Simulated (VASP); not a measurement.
# The crystal structure of YRh₃B

YRh₃B (space group Pm3̄m, No. 221); a = 4.119 Å. Cell and atoms were relaxed with LDA in VASP.

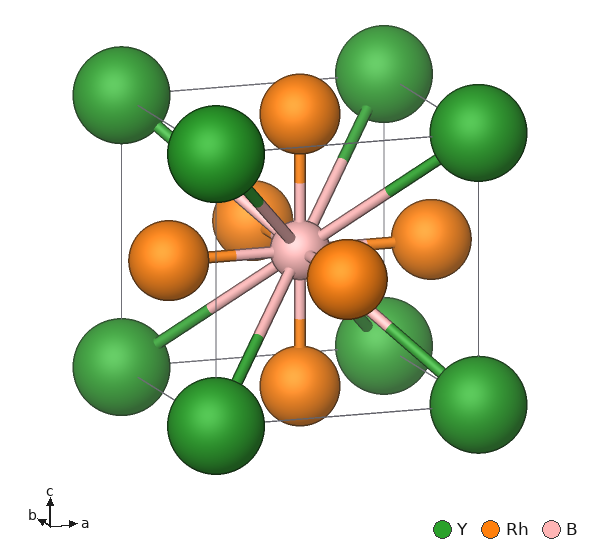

An atom on a face belongs half to this cell, one on an edge a quarter and one at a corner an eighth, since the neighbouring cells share it. That gives:

```
element        place  drawn  share of each  atoms
      Y  at a corner      8            1/8      1
     Rh    on a face      6            1/2      3
      B       inside      1              1      1
```

So the cell holds 1 Y, 3 Rh and 1 B, which is one formula unit of YRh₃B.

Its volume is 69.89 Å³ and the atoms in it weigh 408.43 u, so the density is 408.43 × 1.6605 / 69.89 = 9.70 g/cm³.

The relaxed cell's volume is 3.2 % smaller than the measured one.

Run time: 32 s on 4 MPI ranks of AMD EPYC 7R43 (Zen 3), shared host (VASP, whole script (driven by ASE), LDA, YBRh3, 5 atoms, k-mesh 7×7×7, cutoff 420 eV).
